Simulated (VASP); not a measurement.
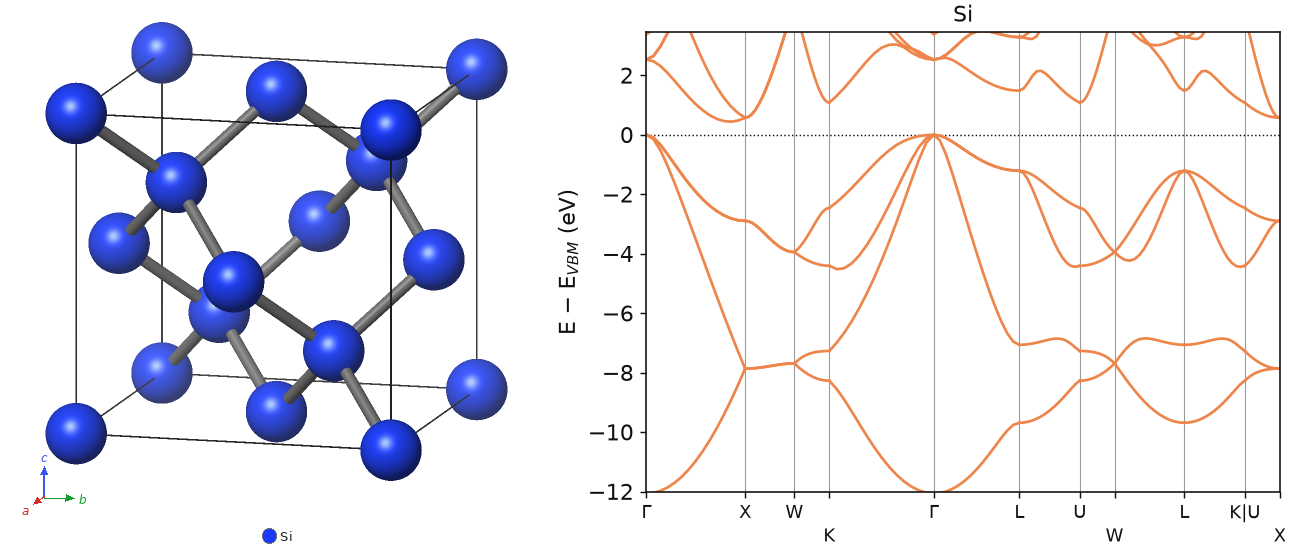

Band structure, beside the structure. Energies are counted from the top of the valence band.

System: diamond-type Si, space group Fd-3m, 2 atoms in the primitive cell.

```xyz
2
Lattice="0.0000 2.7014 2.7014 2.7014 0.0000 2.7014 2.7014 2.7014 0.0000" Properties=species:S:1:pos:R:3 pbc="T T T"
Si    4.0521    4.0521    4.0521
Si    2.7014    2.7014    2.7014
```

VASP; LDA, VASP PAW LDA potentials, release 64 (Si), no spin polarisation, no spin-orbit coupling, 10×10×10 k mesh, 520 eV cutoff.

What does the band structure say about the gap?

Answer. The bands leave a gap. The gap along this path is 0.44 eV and indirect, from the valence-band top at Γ to the conduction-band bottom between Γ and X; the smallest direct gap is 2.53 eV, at Γ.

What are the direct gaps at X, L and Γ?

Answer. The direct gaps are 3.47 eV at X, 2.69 eV at L and 2.53 eV at Γ.

How many bands meet at the valence-band top?

Answer. Three bands meet at the valence-band top at Γ: it is triply degenerate (spin aside).

LDA, GGA and most meta-GGA functionals understate gaps. The cell was derived from a database entry in an earlier step, so it needn't be the measured one.

Run time: the LDA band structure behind this (2 atoms in its input) took 24 s (wall time) on one MPI rank of Intel Xeon Platinum 8488C (Sapphire Rapids). Launch command: `mpirun -np 1 vasp_std > vasp.out`. The host was shared with other jobs.
